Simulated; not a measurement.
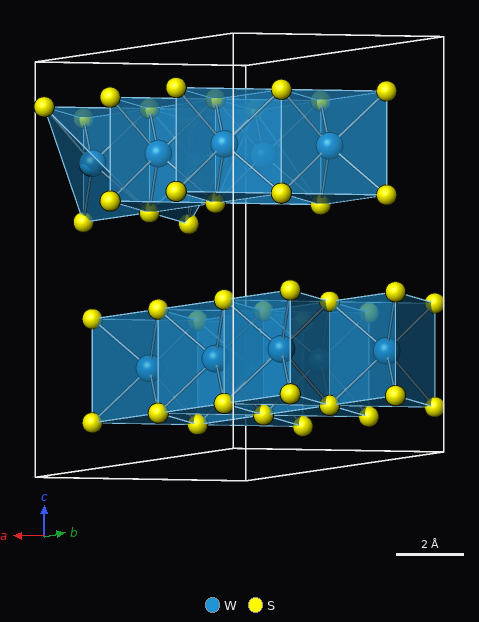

**Figure 1.** The input geometry (polyhedral view of the cell of the calculation, seen at an oblique angle; polyhedra are completed across the faces of the cell). An atom can appear more than once, as a periodic image.

## Field-gradient calculation, with input and output: W12S23 (charge +2) (part 1 of 2)

W12S23 (defect cell, 35 atoms in the cell, total charge +2), computed with DFT, PBE, plane-wave PAW, default files, scalar-relativistic, no spin polarisation.

The structure derives from an entry of the Crystallography Open Database. It belongs to a series of runs on one base structure; here: S vacancy, charge +2, host positions. Figures and captions count atoms from 1; the log counts them from 0 in places.

**Input file**
```yaml
crystal:
  lattice:
    - [6.36, 0.0, 0.0]
    - [-4.77, 8.261882352, 0.0]
    - [0.0, 0.0, 12.5]
  atoms:
    - { symbol: W, position: [0.1666666666, 0.2222222222, 0.25] }
    - { symbol: W, position: [0.1666666666, 0.5555555556, 0.25] }
    - { symbol: W, position: [0.1666666666, 0.8888888889, 0.25] }
    - { symbol: W, position: [0.6666666666, 0.2222222222, 0.25] }
    - { symbol: W, position: [0.6666666666, 0.5555555556, 0.25] }
    - { symbol: W, position: [0.6666666666, 0.8888888889, 0.25] }
    - { symbol: W, position: [0.3333333334, 0.1111111111, 0.75] }
    - { symbol: W, position: [0.3333333334, 0.4444444444, 0.75] }
    - { symbol: W, position: [0.3333333334, 0.7777777778, 0.75] }
    - { symbol: W, position: [0.8333333334, 0.1111111111, 0.75] }
    - { symbol: W, position: [0.8333333334, 0.4444444444, 0.75] }
    - { symbol: W, position: [0.8333333334, 0.7777777778, 0.75] }
    - { symbol: S, position: [0.1666666666, 0.5555555556, 0.625] }
    - { symbol: S, position: [0.1666666666, 0.8888888889, 0.625] }
    - { symbol: S, position: [0.6666666666, 0.2222222222, 0.625] }
    - { symbol: S, position: [0.6666666666, 0.5555555556, 0.625] }
    - { symbol: S, position: [0.6666666666, 0.8888888889, 0.625] }
    - { symbol: S, position: [0.3333333334, 0.1111111111, 0.125] }
    - { symbol: S, position: [0.3333333334, 0.4444444444, 0.125] }
    - { symbol: S, position: [0.3333333334, 0.7777777778, 0.125] }
    - { symbol: S, position: [0.8333333334, 0.1111111111, 0.125] }
    - { symbol: S, position: [0.8333333334, 0.4444444444, 0.125] }
    - { symbol: S, position: [0.8333333334, 0.7777777778, 0.125] }
    - { symbol: S, position: [0.1666666666, 0.2222222222, 0.875] }
    - { symbol: S, position: [0.1666666666, 0.5555555556, 0.875] }
    - { symbol: S, position: [0.1666666666, 0.8888888889, 0.875] }
    - { symbol: S, position: [0.6666666666, 0.2222222222, 0.875] }
    - { symbol: S, position: [0.6666666666, 0.5555555556, 0.875] }
    - { symbol: S, position: [0.6666666666, 0.8888888889, 0.875] }
    - { symbol: S, position: [0.3333333334, 0.1111111111, 0.375] }
    - { symbol: S, position: [0.3333333334, 0.4444444444, 0.375] }
    - { symbol: S, position: [0.3333333334, 0.7777777778, 0.375] }
    - { symbol: S, position: [0.8333333334, 0.1111111111, 0.375] }
    - { symbol: S, position: [0.8333333334, 0.4444444444, 0.375] }
    - { symbol: S, position: [0.8333333334, 0.7777777778, 0.375] }
total_charge: 2
kpoints:
  mp_grid: { grid: [4, 3, 2] }
scf:
  occupations: { method: fermi_dirac, width: 0.01 }
hamiltonian:
  xc: pbe
  pseudopotentials: { kind: paw }
output:
  forces: true
  stress: true
  populations: true
  efg: { quadrupole_moments_barn: { S: -0.0694 }, contact_densities: true }
```

Machine: 4 threads of Arm Neoverse V1, 112 GiB of memory available, shared host.

Run as:
```bash
dft run input.yaml --threads 4 --pin off --max-ram 8192MiB --backend cpu --events-out ev --progress --plain --runs-dir out
```

**Log**
```
W: output.efg is read without spin–orbit coupling, which moves field gradients at and beside such atoms by some per cent and up to a factor of two; PAW files take it under magnetization.noncollinear and magnetization.spin_orbit
Engine: dft, aarch64-unknown-linux-gnu
Pseudopotentials: kind: paw
Pseudopotential: W, paw, valence charge 14, recommended cutoff 420 eV (normal), W.paw
Pseudopotential: S, paw, valence charge 6, recommended cutoff 420 eV (normal), S.paw
Functional definition: PBE
  parameter kappa = 0.804
  parameter beta = 0.06672455060314922
  exchange = pbe_x(kappa = kappa, mu = beta*pi^2/3)
  correlation = pbe_c(beta = beta)
Crystal: 35 atoms, lattice volume = 656.820 Å³
Basis set: ecut = 420 eV, 12797 PW (Γ), exchange–correlation on 90×128×180 points (8 copies of the dense FFT grid, shifted against one another)
Bands: 187, of which v1, the nominal top of the filled ones, is band 152 counted from 1 (151 counted from 0)
Symmetry: 1 space group operations
Space group: P1 (ITA 1), of the structure as read, at distance tolerance 8.7e-5 Å
k-points: 14 of 24 (time reversal used)
Non-local potential: W, projectors of the file, l = 0: 3, l = 1: 2, l = 2: 2, l = 3: 1
Non-local potential: S, projectors of the file, l = 0: 2, l = 1: 2, l = 2: 2
PAW form: soft (Blöchl's): semilocal exchange-correlation on the pseudo side does not see the compensation charge
PAW one-centre angular grid: W, 590 points (default); XC on 64 Gauss nodes
PAW one-centre angular grid: S, 110 points (default); XC on 64 Gauss nodes
Initial density: superposition of atomic densities (neutral atoms scaled as one to the charged cell's electrons: chi_scale 0, normalization atom), corrected by the library's trained network
Initial wavefunctions: pseudopotential atomic-orbital guess
Functional: x = pbe(κ = 0.804, μ = 0.2195149727645171), c = pbe(β = 0.06672455060314922)
SCF iter   1: F=—  HF=-145414.014660 eV  |F-HF|=—  |Δ(HF+E_count)|=         —  Δρ=2.02e-2  dr2=9.74e0  ethr=1.77e-3  ⟨swp⟩=6.6  Hψ=10335  notcnv=0  defer=192
preconditioner: auto → LDOS  [insulator: Δε(μ)=0.025 eV  Ē_g=7.970 eV  σ=0.010 eV  W_gap=0.55  n_scr=158 (ndim 8)  ℏωp=20.9 eV  f_vac=0.037  D(μ)=9.42/eV (n_scr^D=48)  ε∞_Penn≈7.9  β→1.0]
SCF iter   2: F=—  HF=-145425.945094 eV  |F-HF|=—  |Δ(HF+E_count)|=    1.19e1  Δρ=5.60e-2  dr2=1.05e2  ethr=1.77e-3  ⟨swp⟩=5.0  Hψ=5926  notcnv=0  defer=391  recentre
SCF iter   3: F=—  HF=-145412.625463 eV  |F-HF|=—  |Δ(HF+E_count)|=    1.33e1  Δρ=4.34e-3  dr2=2.96e-1  ethr=1.77e-3  ⟨swp⟩=3.4  Hψ=5517  notcnv=0  defer=380
SCF iter   4: F=—  HF=-145412.581034 eV  |F-HF|=—  |Δ(HF+E_count)|=   4.44e-2  Δρ=1.54e-3  dr2=4.12e-2  ethr=9.75e-5  ⟨swp⟩=3.1  Hψ=4054  notcnv=0  defer=391
SCF iter   5: F=—  HF=-145412.578962 eV  |F-HF|=—  |Δ(HF+E_count)|=   2.07e-3  Δρ=6.18e-4  dr2=4.56e-3  ethr=1.35e-5  ⟨swp⟩=2.7  Hψ=3550  notcnv=0  defer=391
SCF iter   6: F=—  HF=-145412.579468 eV  |F-HF|=—  |Δ(HF+E_count)|=   5.06e-4  Δρ=2.61e-4  dr2=7.94e-4  ethr=1.50e-6  ⟨swp⟩=2.0  Hψ=3396  notcnv=0  defer=391
SCF iter   7: F=—  HF=-145412.579615 eV  |F-HF|=—  |Δ(HF+E_count)|=   1.47e-4  Δρ=1.21e-4  dr2=1.94e-4  ethr=2.61e-7  ⟨swp⟩=2.0  Hψ=3249  notcnv=0  defer=391
SCF iter   8: F=—  HF=-145412.579635 eV  |F-HF|=—  |Δ(HF+E_count)|=   1.93e-5  Δρ=4.79e-5  dr2=7.82e-5  ethr=6.38e-8  ⟨swp⟩=2.0  Hψ=3312  notcnv=0  defer=391
SCF iter   9: F=—  HF=-145412.579394 eV  |F-HF|=—  |Δ(HF+E_count)|=   2.40e-4  Δρ=2.55e-5  dr2=2.90e-5  ethr=2.57e-8  ⟨swp⟩=1.9  Hψ=2583  notcnv=0  defer=391
SCF iter  10: F=—  HF=-145412.579395 eV  |F-HF|=—  |Δ(HF+E_count)|=   1.16e-7  Δρ=1.12e-5  dr2=5.14e-6  ethr=9.53e-9  ⟨swp⟩=1.9  Hψ=2347  notcnv=0  defer=391
SCF iter  11: F=—  HF=-145412.579395 eV  |F-HF|=—  |Δ(HF+E_count)|=   1.27e-7  Δρ=3.34e-6  dr2=2.71e-7  ethr=1.69e-9  ⟨swp⟩=2.0  Hψ=3009  notcnv=0  defer=391
SCF iter  12: F=-145412.579395 eV  HF=-145412.579395 eV  |F-HF|=4.48e-9  |Δ(HF+E_count)|=   4.11e-8  Δρ=1.18e-6  dr2=2.30e-8  ethr=3.29e-11  ⟨swp⟩=13.1  Hψ=12926  notcnv=0
SCF 1 converged in 12 iterations: F = -145412.579395 eV  dr2 = 2.30e-8
  greatest PAW one-centre occupation: 1.000 electrons in one spin orbital (limit 2), on the W atom at site 7 (counted from 0), in its partial waves of l = 0
```

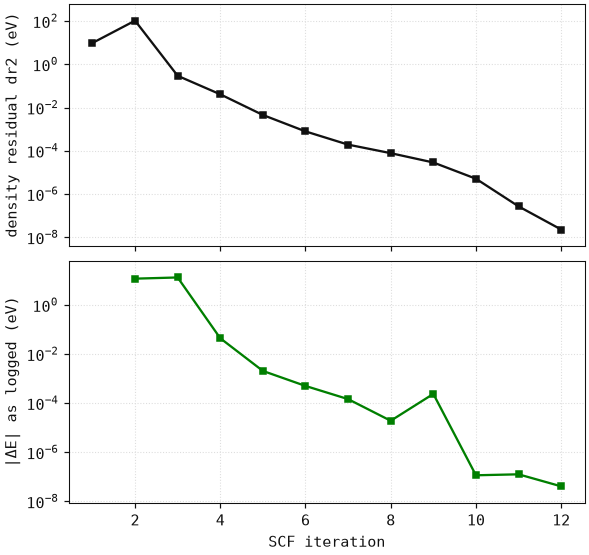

**Figure 2.** Convergence of the self-consistent field: density residual dr2 and size of the energy change against the SCF iteration. The residual comes down, with one marked jump up, by a factor of about 10, at step 2.

```
SCF converged after 12 iterations
Free energy (F): -145412.579395 eV
Harris-Foulkes:  -145412.579395 eV  (|F-HF|=4.48e-9)
Internal energy: -145412.576280 eV  (E = F + TS)
E sigma→0 (E₀):  -145412.577837 eV
Entropy (-TS):   -0.003115 eV (-0.089 meV/atom)
Fermi energy:    10.215919 eV
--- Per-component energies (eV) ---
  E_band       = -2529.277390
  E_kinetic    = 7834.830184
  E_local      = -22177.477815  (includes V_loc(G=0)·N_el)
  E_nonlocal   = 654.340698
  E_hartree    = 8813.252161
  E_xc         = -5419.681769
  E_vxc        = -4854.996457  (∫ρ·V_xc dr)
  E_paw        = -116553.666755  (= ΣΔE_a)
  E_vpaw       = -1612.476631  (= ΣTr[D̂ρ^β])
  E_aug_tail   = -0.000714  (compensation charges beyond the density's cutoff)
  E_ewald      = -18564.172270
  E_smearing   = -0.003115  (= −TS)
  E_closure    = 0.000000  (closes the sum)
  E_deformation_potential = 33.973191  (in the stress; not in F)
  Σ components = -145412.579395   (vs F -145412.579395, Δ=0.00e0)
--- Forces (eV/Å), atoms counted from 1 ---
  atom   1  W     -0.00302971     0.00896689    -0.09452480
  atom   2  W      0.00842393    -0.00223274    -0.07594594
  atom   3  W     -0.00243423     0.02028445    -0.07695789
  atom   4  W      0.01167632     0.01413025    -0.10003383
  atom   5  W     -0.00131031     0.00929761    -0.07986792
  atom   6  W      0.01153742     0.01521721    -0.07392929
  atom   7  W     -0.66890067     0.30087572     0.33823242
  atom   8  W      0.01040136    -0.58754970     0.38919837
  atom   9  W     -0.07473237    -0.11464708    -0.13867407
  atom  10  W      0.71317099     0.24418567     0.36340660
  atom  11  W     -0.02176170    -0.36337464    -0.21672512
  atom  12  W      0.05820861     0.51099374    -0.10967162
  atom  13  S      0.22082265    -0.38284583     0.00396131
  atom  14  S     -0.26866908     0.34506009     0.03334009
  atom  15  S     -0.02003730     0.06687176    -0.00311744
  atom  16  S     -0.21295678    -0.44516552    -0.05115638
  atom  17  S      0.29289065     0.39984527     0.02324155
  atom  18  S     -0.01826245     0.00025421     0.02456863
  atom  19  S     -0.00162121    -0.02830419     0.02534921
  atom  20  S     -0.00183875    -0.00020683     0.02242721
  atom  21  S      0.01227129     0.00208238     0.02430331
  atom  22  S     -0.00446382    -0.01055195     0.04429626
  atom  23  S     -0.00265991    -0.00303892     0.03100646
  atom  24  S      0.00237395    -0.02393092    -0.52380864
  atom  25  S      0.28985874    -0.00709231     0.02088549
  atom  26  S      0.10269624     0.28161281     0.00287079
  atom  27  S     -0.00405321    -0.43739021    -0.03251656
  atom  28  S     -0.29624396    -0.04486488    -0.01840683
  atom  29  S     -0.12158860     0.25981625    -0.02456770
  atom  30  S      0.00962981    -0.01200386     0.04893984
  atom  31  S     -0.00230566     0.00424007     0.04629105
  atom  32  S     -0.00070425    -0.00103037     0.03468294
  atom  33  S     -0.01241443    -0.00928477     0.04747510
  atom  34  S      0.00034301    -0.01285456     0.05629014
  atom  35  S     -0.00430817     0.00263238     0.03919149
  max |Σ_I F_I| component: 5.42e-5 eV/Å
--- Stress (GPa, compression-positive) ---
        1.311152      -0.006252      -0.013425
       -0.006252       1.284790       0.016323
       -0.013425       0.016323       1.654018
  P = ⅓ Tr σ = 1.4167 GPa (14.167 kbar)
--- PAW observables at the nuclei: V_zz in 10²¹ V/m², potentials from the cell's mean, atoms counted from 1 ---
  atom   1  W  V_zz =   -16.225238   η = 0.0229   by run symmetry: allowed
            electrostatic potential = -14804.964627 V   contact ρ = 8821988.604226 e/Å³
  atom   2  W  V_zz =   -16.172698   η = 0.0134   by run symmetry: allowed
            electrostatic potential = -14804.965397 V   contact ρ = 8821988.142440 e/Å³
  atom   3  W  V_zz =   -16.195254   η = 0.0210   by run symmetry: allowed
            electrostatic potential = -14804.964093 V   contact ρ = 8821988.237640 e/Å³
  atom   4  W  V_zz =   -16.306211   η = 0.0255   by run symmetry: allowed
            electrostatic potential = -14804.967614 V   contact ρ = 8821988.312374 e/Å³
  atom   5  W  V_zz =   -16.156811   η = 0.0200   by run symmetry: allowed
            electrostatic potential = -14804.962993 V   contact ρ = 8821988.254124 e/Å³
  atom   6  W  V_zz =   -16.141479   η = 0.0202   by run symmetry: allowed
            electrostatic potential = -14804.963384 V   contact ρ = 8821988.294753 e/Å³
  atom   7  W  V_zz =   -22.683452   η = 0.6326   by run symmetry: allowed
            electrostatic potential = -14804.812101 V   contact ρ = 8821985.933374 e/Å³
  atom   8  W  V_zz =   -23.720591   η = 0.5448   by run symmetry: allowed
            electrostatic potential = -14804.766027 V   contact ρ = 8821991.064364 e/Å³
  atom   9  W  V_zz =   -13.803107   η = 0.1023   by run symmetry: allowed
            electrostatic potential = -14804.934995 V   contact ρ = 8821982.815702 e/Å³
  atom  10  W  V_zz =   -22.711611   η = 0.5925   by run symmetry: allowed
            electrostatic potential = -14804.808888 V   contact ρ = 8821986.907748 e/Å³
  atom  11  W  V_zz =   -17.857976   η = 0.0487   by run symmetry: allowed
            electrostatic potential = -14804.860100 V   contact ρ = 8821989.265381 e/Å³
  atom  12  W  V_zz =   -16.426540   η = 0.0868   by run symmetry: allowed
            electrostatic potential = -14804.905789 V   contact ρ = 8821985.937794 e/Å³
  atom  13  S  V_zz =    -3.609986   η = 0.4042   by run symmetry: allowed   C_q = +6.0579 MHz
            electrostatic potential = -1637.581594 V   contact ρ = 19770.797836 e/Å³
  atom  14  S  V_zz =    -3.460243   η = 0.4567   by run symmetry: allowed   C_q = +5.8066 MHz
            electrostatic potential = -1637.576440 V   contact ρ = 19770.731074 e/Å³
  atom  15  S  V_zz =    -3.049592   η = 0.8175   by run symmetry: allowed   C_q = +5.1175 MHz
            electrostatic potential = -1637.552997 V   contact ρ = 19770.616263 e/Å³
  atom  16  S  V_zz =    -3.890450   η = 0.3637   by run symmetry: allowed   C_q = +6.5285 MHz
            electrostatic potential = -1637.592926 V   contact ρ = 19770.815325 e/Å³
  atom  17  S  V_zz =    -3.515694   η = 0.4103   by run symmetry: allowed   C_q = +5.8996 MHz
            electrostatic potential = -1637.581466 V   contact ρ = 19770.717420 e/Å³
  atom  18  S  V_zz =    -3.909023   η = 0.0104   by run symmetry: allowed   C_q = +6.5597 MHz
            electrostatic potential = -1637.665179 V   contact ρ = 19770.793151 e/Å³
  atom  19  S  V_zz =    -3.909857   η = 0.0074   by run symmetry: allowed   C_q = +6.5611 MHz
            electrostatic potential = -1637.665489 V   contact ρ = 19770.790355 e/Å³
  atom  20  S  V_zz =    -3.945368   η = 0.0117   by run symmetry: allowed   C_q = +6.6207 MHz
            electrostatic potential = -1637.668808 V   contact ρ = 19770.769937 e/Å³
  atom  21  S  V_zz =    -3.899147   η = 0.0137   by run symmetry: allowed   C_q = +6.5431 MHz
            electrostatic potential = -1637.665443 V   contact ρ = 19770.789986 e/Å³
  atom  22  S  V_zz =    -3.811971   η = 0.0158   by run symmetry: allowed   C_q = +6.3968 MHz
            electrostatic potential = -1637.660355 V   contact ρ = 19770.761292 e/Å³
  atom  23  S  V_zz =    -3.887638   η = 0.0117   by run symmetry: allowed   C_q = +6.5238 MHz
            electrostatic potential = -1637.664564 V   contact ρ = 19770.772425 e/Å³
  atom  24  S  V_zz =    -2.990583   η = 0.0196   by run symmetry: allowed   C_q = +5.0185 MHz
            electrostatic potential = -1637.652133 V   contact ρ = 19770.874051 e/Å³
  atom  25  S  V_zz =    -4.687653   η = 0.5675   by run symmetry: allowed   C_q = +7.8663 MHz
            electrostatic potential = -1637.501653 V   contact ρ = 19771.078718 e/Å³
  atom  26  S  V_zz =    -4.493330   η = 0.5730   by run symmetry: allowed   C_q = +7.5402 MHz
            electrostatic potential = -1637.522516 V   contact ρ = 19771.039554 e/Å³
  atom  27  S  V_zz =    -5.160420   η = 0.6643   by run symmetry: allowed   C_q = +8.6596 MHz
            electrostatic potential = -1637.420363 V   contact ρ = 19771.351289 e/Å³
  atom  28  S  V_zz =    -4.581950   η = 0.5796   by run symmetry: allowed   C_q = +7.6889 MHz
            electrostatic potential = -1637.507588 V   contact ρ = 19771.111093 e/Å³
  atom  29  S  V_zz =    -4.414479   η = 0.5950   by run symmetry: allowed   C_q = +7.4079 MHz
            electrostatic potential = -1637.517547 V   contact ρ = 19771.066114 e/Å³
  atom  30  S  V_zz =    -4.558316   η = 0.0150   by run symmetry: allowed   C_q = +7.6492 MHz
            electrostatic potential = -1637.722045 V   contact ρ = 19770.809143 e/Å³
```

Cost: the run behind this (35 atoms in its input) took 99 s (wall time) on 4 threads of Arm Neoverse V1. The machine was shared with other jobs. The program was a development build.
